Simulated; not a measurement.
**A Fermi-surface study of SrRhF6 in space group R-3m**

```
Sr Rh F
1.0
     3.60398    2.08076    2.31717
    -3.60398    2.08076    2.31717
     0.00000   -4.16152    2.31717
Sr Rh F
1 1 6
Direct
  0.50000 0.50000 0.50000
  0.00000 0.00000 0.00000
  0.70935 0.70935 0.07194
  0.70935 0.07194 0.70935
  0.29065 0.92806 0.29065
  0.29065 0.29065 0.92806
  0.92806 0.29065 0.29065
  0.07194 0.70935 0.70935
```

The calculation used DFT PBEsol, scalar-relativistic, plane waves, PAW; levels and slopes on a dense k mesh at the converged density. Collinear spin polarisation. k mesh for the levels: 18×18×18. Cell and positions as given, without relaxation. The cell comes from a database of computed structures, not from a measurement.

## 1. The sheets

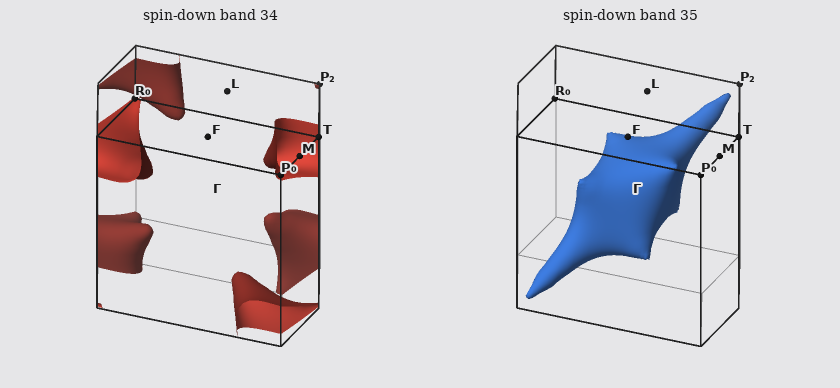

Fermi surface of this crystal. Each panel holds one band. The brighter face of a sheet looks towards empty states.

> Describe the Fermi surface sheet by sheet.

Two bands cross the Fermi level; this is a three-dimensional metal.

Spin-down band 34: one hole pocket centred at T (7.0 % of the zone).
Spin-down band 35: one electron pocket centred at Γ (7.0 % of the zone).
A pocket cut by a face of the zone is counted once with the part on the opposite face.

## 2. Cuts and bands

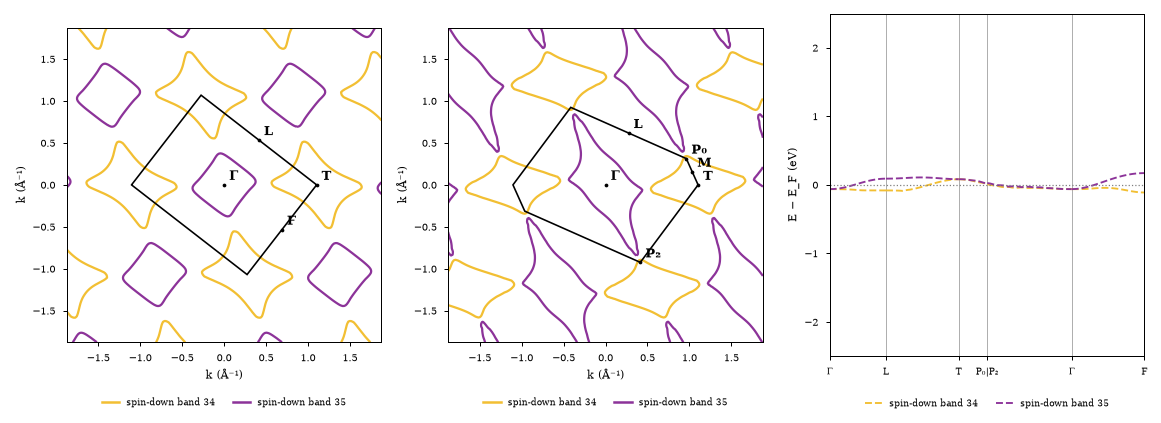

This crystal: cuts through the Fermi surface in the plane through Γ, T and L and the plane through Γ, T and M, and the bands that cross the Fermi level.

> For each band, read its level at the labelled points (eV from the Fermi level).

```tsv
band	Γ	T	L	F
spin-down band 34	−0.06	+0.08	−0.08	−0.11
spin-down band 35	−0.06	+0.08	+0.09	+0.17
```

Negative values are filled states.

## 3. Weight on the atoms

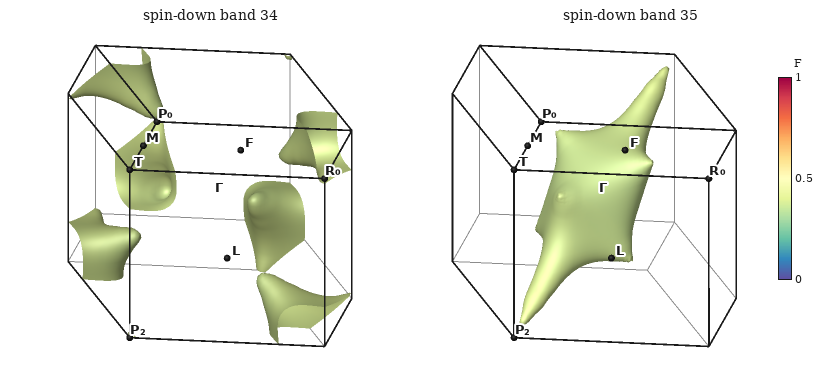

Fermi surface of this crystal, coloured by the weight of the states on F (Voronoi cells).

> How much F character do the sheets have, and what else?

Spin-down band 34: Rh (61 %) and F (39 %). Spin-down band 35: Rh (62 %) and F (38 %).

## 4. Speeds

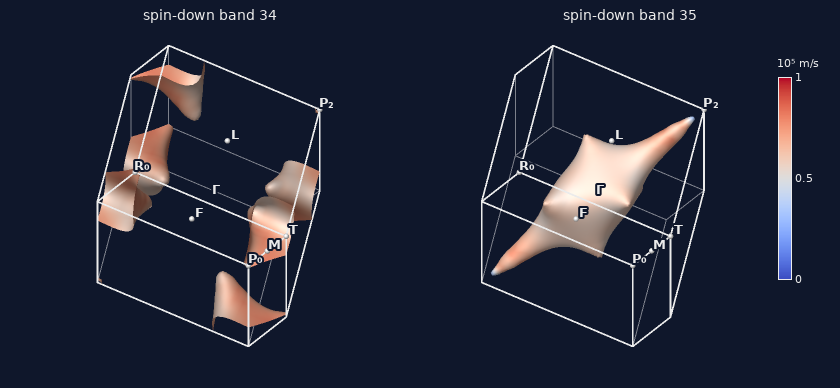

Fermi surface of this crystal, coloured by the Fermi speed.

> How fast are the electrons on each sheet?

Spin-down band 34: 0.57 to 0.78 × 10⁵ m/s over most of the sheet, 0.67 × 10⁵ m/s on average over states. Spin-down band 35: 0.55 to 0.69 × 10⁵ m/s over most of the sheet, 0.59 × 10⁵ m/s on average over states.

No Hubbard term was used, so a compound that is really a magnetic or Mott insulator can come out metallic. The run ends with a net moment of 1.0 μB a cell, the order reached from its starting moments, not necessarily the lowest. Spin-orbit coupling is left out; with Sr and Rh it can split, shift or remove sheets. Necks and pockets thinner than about two mesh steps aren't resolved, so separate pockets may in truth be joined.

The run (self-consistency and the dense mesh) took 6.2 min on 2 threads of Arm Neoverse N1 (shared host), peak memory 2.1 GiB.
